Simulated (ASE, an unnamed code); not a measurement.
# ZnTeH4N2 (P2_1) (96 atoms): a short ab initio trajectory

How do the atoms of ZnTeH4N2 (P2_1) (96 atoms) move, and what local order do they keep?

Method: Kohn-Sham DFT, LDA, PAW (set soft_2), plane waves, in the unnamed code.

## (1) Set-up

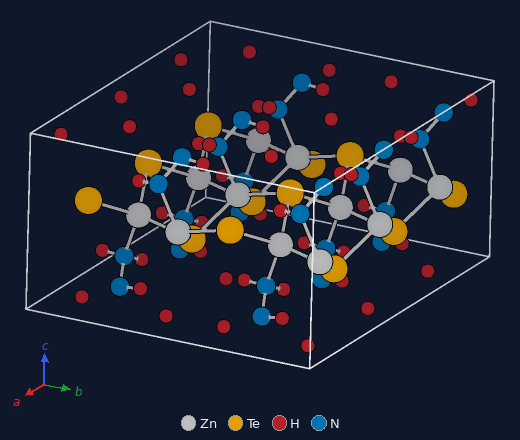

The cell as given, slightly off an axis (zinc light grey, tellurium orange, hydrogen red, nitrogen blue). Bonds to atoms that aren't drawn are left out.

The cell holds 96 atoms: 12 Zn, 12 Te, 48 H and 24 N. Its edges and angles: a = 12.667 Å, b = 13.811 Å, c = 7.303 Å, α = 90.0°, β = 98.9°, γ = 90.0°. It derives from ZnTeH4N2 (P2_1), repeated 3×2×1. ZnTeH4N2, space group P2_1, structure from the Crystallography Open Database, 3 x 2 x 1 conventional cells; positions as listed; bonds to H set to neutron lengths (C-H 1.089, N-H 1.015, O-H 0.983, B-H 1.19 Å) where the listed ones are shorter.

Limits known from the start: The levels lack spin–orbit coupling, which is large for the heavy elements here.

## (2) Single point at the start

The forces at the start show how far the geometry lies from a minimum of this functional.

The input, input.yaml:

```yaml
crystal:
  lattice:
    - [12.6666, 0.0, 0.0]
    - [0.0, 13.8114, 0.0]
    - [-1.13339, 0.0, 7.21462]
  atoms:
    - { symbol: Zn, position: [0.2556, 0.47775, 0.5505] }
    - { symbol: Zn, position: [0.07773, 0.22775, 0.4495] }
    - { symbol: Te, position: [0.26102, 0.1642, 0.62736] }
    - { symbol: Te, position: [0.07232, 0.4142, 0.37264] }
    [... 86 atom lines left out ...]
    - { symbol: H, position: [0.91773, 0.94075, 0.0581] }
    - { symbol: H, position: [0.74893, 0.69075, 0.9419] }
    - { symbol: "N", position: [0.94367, 0.918, 0.8168] }
    - { symbol: "N", position: [0.723, 0.668, 0.1832] }
    - { symbol: "N", position: [0.86867, 0.952, 0.9323] }
    - { symbol: "N", position: [0.798, 0.702, 0.0677] }
kpoints:
  mp_grid: { grid: [1, 1, 1] }
hamiltonian:
  xc: lda
scf:
  occupations: { method: fermi_dirac, width: 0.025 }
output:
  forces: true
```

Launch:

```sh
$ dft run input.yaml --threads 4 --pin off --max-ram 15872MiB --backend cpu --events-out ev --progress --plain --runs-dir out
```

Elapsed: 13 s, on 4 threads of Arm Neoverse V1, shared host; peak memory 1.4 GiB.

The program notes that positions were snapped to a detected symmetry.

The run gave:

| Quantity | Value |
| --- | --- |
| free energy | -130620.4382 eV |
| free energy per atom | -1360.6296 eV/atom |
| SCF cycles | 10 |
| r.m.s. force component | 0.6501 eV/Å |
| longest force | 1.752 eV/Å |
| Fermi energy | 5.213 eV |

The r.m.s. force component of 0.65 eV/Å sets the starting point.

Neighbours are counted within 1.27 Å (H-N), 1.60 Å (N-N), 2.48 Å (N-Zn), 3.04 Å (Te-Zn).

Length of the force by element and coordination:

```
element  coordination  atoms  mean length of the force (eV/Å)  spread  least   most
      H           all     48                             1.02   0.151  0.831   1.20
      N           all     24                             1.71  0.0461   1.66   1.75
      N             3     12                             1.66       0   1.66   1.66
      N             4     12                             1.75       0   1.75   1.75
     Te           all     12                            0.126       0  0.126  0.126
     Zn           all     12                            0.210       0  0.210  0.210
```

## (3) Dynamics started at 300 K

A Nosé–Hoover thermostat steers the temperature while disturbing the dynamics little. The time step is 0.5 fs, short enough for the stretching of bonds to hydrogen.

Edit input.yaml of step 2 so:

```diff
@@ -15 +15,8 @@
   forces: true
+md:
+  timestep: 0.5
+  n_steps: 144
+  ensemble: nvt_nose_hoover
+  temperature: 300
+  initial_velocities: maxwell_boltzmann
+  seed: 8754
```

Wall time 17 min (4 threads); peak memory 1.5 GiB; 67 min of CPU time.

The program notes that it switched symmetry off.

Rows from the run:

```
time (fs)  T (K)  potential (meV/atom)  conserved (meV/atom)
      0.0    300                   0.0                  0.00
      5.0    339                  -5.0                  0.03
      9.5    338                  -4.9                  0.01
     14.5    256                   5.6                  0.03
     19.0    297                   0.3                  0.01
     24.0    284                   2.0                  0.00
     29.0    262                   4.8                  0.01
     33.5    269                   4.0                  0.03
     38.5    236                   8.2                  0.06
     43.0    236                   8.3                  0.05
     48.0    234                   8.7                  0.07
     53.0    230                   9.4                  0.05
     57.5    218                  11.0                  0.04
     62.5    264                   5.3                  0.01
     67.0    255                   6.7                  0.01
     72.0    240                   8.8                  0.01
```

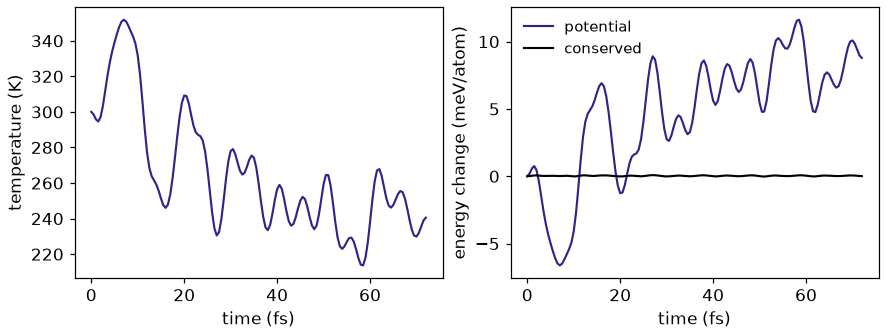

Temperature and energies against time.

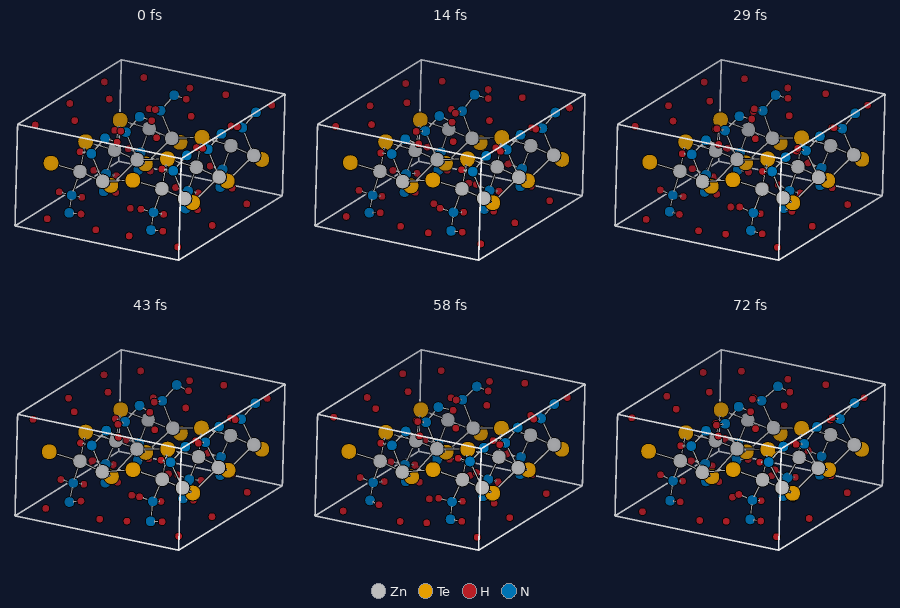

6 frames of the run. Bonds to atoms that aren't drawn are left out.

Mean square displacement from the first frame to the last: Zn 0.028 Å², Te 0.020 Å², H 0.14 Å², N 0.073 Å².

Table of mean square displacement by time lag:

```
time lag (fs)  H (Å²)   N (Å²)  Te (Å²)  Zn (Å²)
          0.5  1.7e-4   1.2e-5   1.9e-6   2.6e-6
          4.5  0.0111   9.3e-4   1.4e-4   2.1e-4
          9.0  0.0285  0.00324   5.4e-4   7.7e-4
         13.5  0.0448  0.00614  0.00117  0.00165
         18.0  0.0494  0.00904  0.00198  0.00276
         22.5  0.0476   0.0120  0.00297  0.00410
         27.0  0.0509   0.0155  0.00415  0.00566
         31.5  0.0564   0.0197  0.00552  0.00742
         36.0  0.0687   0.0249  0.00706  0.00935
```

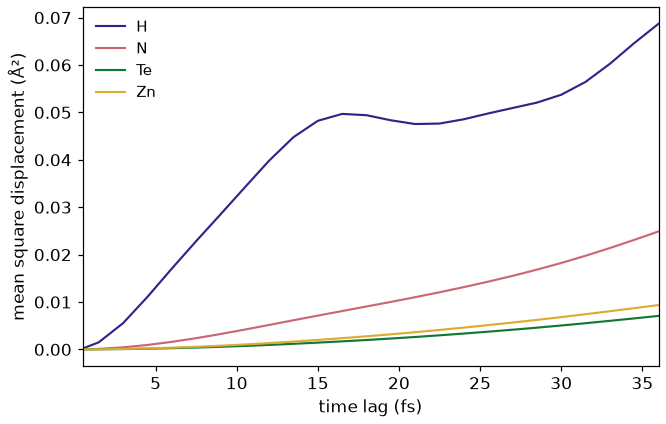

Mean square displacement against time lag.

The drift taken off is the plain mean over atoms, not the centre of mass, so with hydrogen in the cell the heavy atoms' values at short lags are too large.

Over the second half of 72 fs the temperature averages 243 K with swings of 13 K r.m.s. The conserved energy stays within 0.08 meV/atom. From first frame to last H has the largest mean square displacement, 0.14 Å² at the end; the farthest move is 0.64 Å. The mean temperature of 243 K lies well off the 300 K of the input, so the thermostat hasn't yet brought the run to equilibrium. The run spans 0.07 ps, too short for its means to be equilibrium values.

## (4) Distances and neighbours late in the run

The g(r) is a mean over the second half.

Density 3.55 g/cm³, 13.15 Å³ an atom.

Mean of 14 frames. g(r), total and by pair (bins of 0.2 Å):

```
r (Å)  total   H-H    H-N  H-Te  H-Zn   N-N  N-Te
 0.90   0.30  0.00   1.21  0.00  0.00  0.00  0.00
 1.10   4.53  0.00  18.12  0.00  0.00  0.00  0.00
 1.30   0.18  0.00   0.00  0.00  0.00  2.85  0.00
 1.50   0.52  0.27   0.00  0.00  0.00  7.26  0.00
 1.70   0.86  3.44   0.00  0.00  0.00  0.00  0.00
 1.90   0.56  0.04   1.77  0.00  0.00  0.00  0.00
 2.10   1.15  0.32   3.41  0.00  0.00  0.00  0.00
 2.30   0.41  0.94   0.58  0.00  0.21  0.00  0.00
 2.50   1.05  1.84   0.24  0.33  2.26  0.00  0.00
 2.70   1.15  1.47   0.18  1.73  1.44  0.00  0.00
 2.90   0.90  1.80   0.16  1.50  0.59  0.00  0.00
 3.10   0.56  1.27   0.55  0.46  0.07  0.19  0.00
 3.30   0.66  1.09   0.89  0.49  0.26  1.06  0.00
 3.50   0.98  0.91   1.48  0.93  1.18  0.88  1.00
 3.70   1.19  0.66   1.27  1.56  1.31  0.64  4.99
 3.90   1.24  0.77   1.50  1.44  1.06  1.32  3.73
 4.10   1.45  1.23   1.42  1.56  0.78  2.20  1.64
 4.30   1.35  1.02   1.36  1.39  0.91  1.77  1.28
 4.50   1.02  0.79   0.86  1.33  0.71  1.41  0.53
 4.70   0.75  0.63   0.57  1.01  0.80  1.25  0.58
 4.90   0.73  0.60   0.39  0.96  1.33  0.58  0.82
 5.10   0.94  0.85   0.50  1.40  1.90  0.72  0.84
 5.30   1.06  0.90   0.83  1.14  2.11  0.55  0.86
 5.50   1.02  0.88   0.93  1.05  1.31  0.52  1.60
 5.70   0.94  0.95   0.88  1.08  0.97  0.31  1.52
 5.90   0.86  0.95   0.88  0.47  1.39  0.64  0.64
 6.10   0.84  0.77   0.76  0.70  1.47  0.63  0.08
 6.30   0.90  0.78   0.80  0.95  1.19  0.93  0.54
```

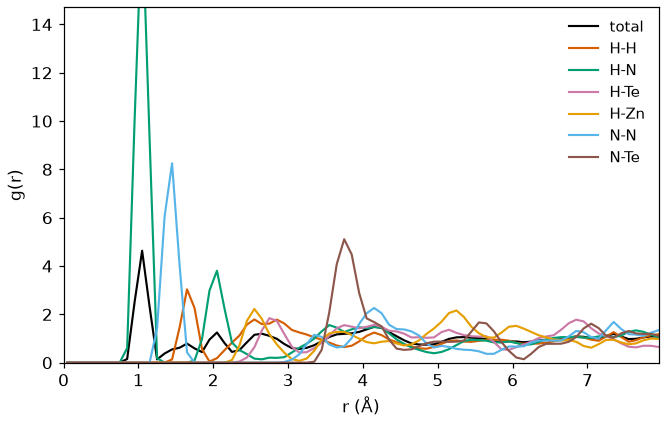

Pair distribution functions, lightly smoothed, with peaks cut at 14.

## (5) Single point at the last frame

The last frame is solved again with fuller output, to read the electronic structure of a thermally displaced geometry.

The input, input.yaml:

```yaml
crystal:
  lattice:
    - [12.6666, 0.0, 0.0]
    - [0.0, 13.8114, 0.0]
    - [-1.13339, 0.0, 7.21462]
  atoms:
    - { symbol: Zn, position: [0.24463, 0.4809, 0.55003] }
    - { symbol: Zn, position: [0.06546, 0.21127, 0.42208] }
    - { symbol: Te, position: [0.25788, 0.16805, 0.62922] }
    - { symbol: Te, position: [0.06737, 0.41345, 0.35808] }
    [... 86 atom lines left out ...]
    - { symbol: H, position: [0.93603, 0.945, 0.07468] }
    - { symbol: H, position: [0.75391, 0.6877, 0.935] }
    - { symbol: "N", position: [0.96925, 0.90699, 0.8173] }
    - { symbol: "N", position: [0.72256, 0.66037, 0.20322] }
    - { symbol: "N", position: [0.89762, 0.94917, 0.93841] }
    - { symbol: "N", position: [0.79385, 0.6942, 0.06871] }
kpoints:
  mp_grid: { grid: [1, 1, 2] }
hamiltonian:
  xc: lda
scf:
  occupations: { method: fermi_dirac, width: 0.025 }
output:
  forces: true
  stress: true
  populations: intrinsic
  dos:
    method: { smearing: { sigma: 0.1 } }
    de: 0.1
    projected: { site_lists: { H: [H], "N": ["N"], Te: [Te], Zn: [Zn] } }
  eigenvalues: true
  write_density: true
  write_potential: true
  volumetric_format: npy
```

It took 51 s on 4 threads; peak memory 3.9 GiB; 3.3 min of CPU time.

Numbers from this run:

```yaml
free_energy: -130620.0225 eV
free_energy_per_atom: -1360.6252 eV/atom
scf_cycles: 10
pressure: -2.751 GPa
r_m_s_force_component: 0.7331 eV/Å
longest_force: 3.712 eV/Å
fermi_energy: 5.207 eV
spacing_of_highest_filled_and_lowest_empty_level: 1.98 eV
```

Length of the force by element:

```
element  coordination  atoms  mean length of the force (eV/Å)  spread  least  most
      H           all     48                            0.794   0.466  0.183  2.69
      N           all     24                             1.98   0.615  0.732  3.71
     Te           all     12                            0.623   0.292  0.194  1.26
     Zn           all     12                            0.576   0.312  0.208  1.39
```

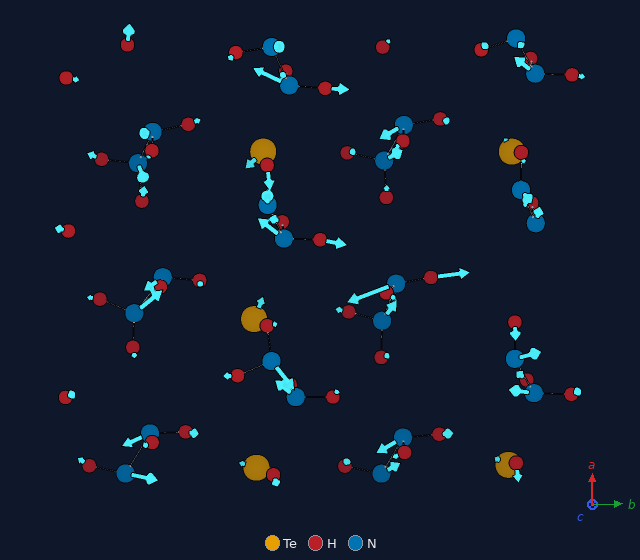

Forces as arrows; the longest in the cell is 3.71 eV/Å. Drawn is a slice 4 Å thick, seen along the normal of the ab plane. Bonds to atoms that aren't drawn are left out.

Intrinsic-atomic-orbital charges by element:

```
element  coordination  atoms  mean charge (e)  spread   least    most
      H           all     48            0.283  0.0124   0.257   0.314
      N           all     24           -0.588    0.03  -0.631  -0.542
     Te           all     12            -1.13  0.0226   -1.17   -1.10
     Zn           all     12             1.17  0.0116    1.15    1.19
```

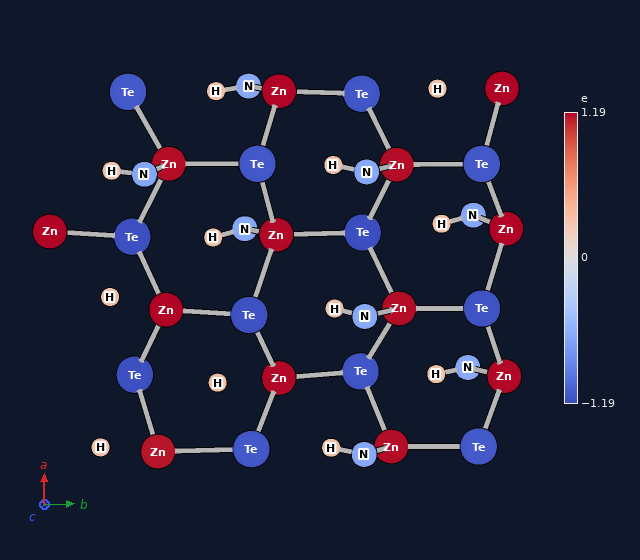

Atoms coloured by intrinsic-atomic-orbital charge. Drawn is a slice 4 Å thick, seen along the normal of the ab plane. Bonds to atoms that aren't drawn are left out.

Density of states as counts of states in windows of 1 eV (from the Fermi level), total and the larger projections:

```
from (eV)  to (eV)  total   Zn d   N p  Te p   H s  Zn s  N s
      -18      -17    0.0    0.0   0.0   0.0   0.0   0.0  0.0
      -17      -16   16.3    0.1   2.8   0.0   4.8   0.1  8.4
      -16      -15    7.7    0.0   1.3   0.0   2.2   0.0  4.0
      -15      -13    0.0    0.0   0.0   0.0   0.0   0.0  0.0
      -13      -12    2.3    0.0   0.1   0.0   0.1   0.4  0.0
      -12      -11   21.7    0.8   0.6   0.1   0.6   1.5  0.1
      -11      -10    4.2    0.1   3.0   0.0   1.0   0.0  0.0
      -10       -9   50.3    2.8  34.7   0.4  10.6   0.3  0.3
       -9       -8   17.5    1.8  12.4   0.1   2.8   0.1  0.1
       -8       -7  119.9  109.3   5.2   1.8   2.2   0.4  0.1
       -7       -6    1.5    0.1   0.4   0.4   0.1   0.5  0.0
       -6       -5   22.0    1.8   8.2   4.6   1.4   4.6  0.2
       -5       -4   12.1    0.4   6.6   2.9   0.8   0.4  0.8
       -4       -3   38.4    1.3  18.6  12.8   1.4   1.0  2.0
       -3       -2   28.4    0.8   2.7  22.7   0.4   0.4  0.4
       -2       -1   16.3    0.5   1.1  13.8   0.2   0.1  0.1
       -1        0    1.3    0.0   0.0   1.2   0.0   0.0  0.0
        0        1    0.5    0.0   0.0   0.0   0.1   0.2  0.1
        1        2   14.8    0.0   0.9   2.1   1.8   4.4  1.0
        2        3   25.7    0.0   2.5   2.3   4.9   3.4  2.8
        3        4   30.8    0.0   4.2   1.3   5.2   1.5  2.5
        4        5   32.2    0.0   5.6   0.8   5.0   0.8  1.7
```

Between -26 and -18 eV lie 24 more states.

The stored curve holds about 384 of the 504 electrons; the rest, give or take the few that broadening carries across the Fermi level, lie in deeper levels below its range.

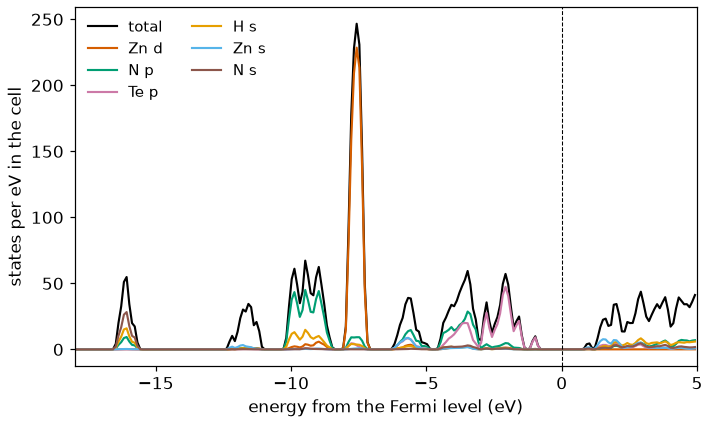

Total and projected density of states, with the broadening of the input.

The levels nearest the highest filled one (over half full), pooled over k-points and spins:

```
level less the highest filled one (eV)  occupation
                                -0.627           2
                                -0.607           2
                                -0.537           2
                                -0.534           2
                               -0.0043           2
                                     0           2
                                  1.98           0
                                  2.36           0
                                  2.40           0
                                  2.49           0
                                  2.53           0
                                  2.54           0
```

Mean intrinsic-atomic-orbital charges: H +0.28, N -0.59, Te -1.13, Zn +1.17 e. The largest share in the top eV of filled states is Te p (88 % of the projected weight), and in the lowest eV of empty states Zn s (40 % of the projected weight).

## (6) What came out

* mean temperature, second half: 242.5 K
* temperature swing, second half: 13.21 K
* slope of the conserved energy against time, by least squares: 0.033 meV/atom/ps
* free energy per atom: -1360.6252 eV/atom
* density: 3.553 g/cm³
* pressure: -2.751 GPa
* r.m.s. force component: 0.7331 eV/Å
* gap (highest filled to lowest empty level): 1.98 eV
* wall time of the 3 DFT runs: 18 min

**Reading.** Over the second half of 72 fs the temperature averages 243 K with swings of 13 K r.m.s. The conserved energy stays within 0.08 meV/atom. The mean temperature of 243 K lies well off the 300 K of the input, so the thermostat hasn't yet brought the run to equilibrium. The run spans 0.07 ps, too short for its means to be equilibrium values. The highest filled and lowest empty levels differ by 1.98 eV on the run's k-points; the mesh holds the band edges only if they fold onto it, so the gap at this level can be narrower or closed.

What to keep in mind: The stress is far from hydrostatic: its diagonal is -4.6, -0.9, -2.7 GPa, compression counted positive. The dynamics ran on a 1×1×1 mesh and the single point on 1×1×2, so their forces and energies differ by that too. The pressure of -2.8 GPa is that of one thermal frame at a volume set beforehand, without the kinetic term and with the strain of bonds inside molecules.

[Logs are printed without paths, hosts, clocks, repeated set-up lines and the standing remarks that a program may print on its own settings, such as how far it seeks lower states.]

[Hosts, paths, dates, database ids (printed as entryN), source tags and the programs' standing remarks are cut or masked in the printed files.]
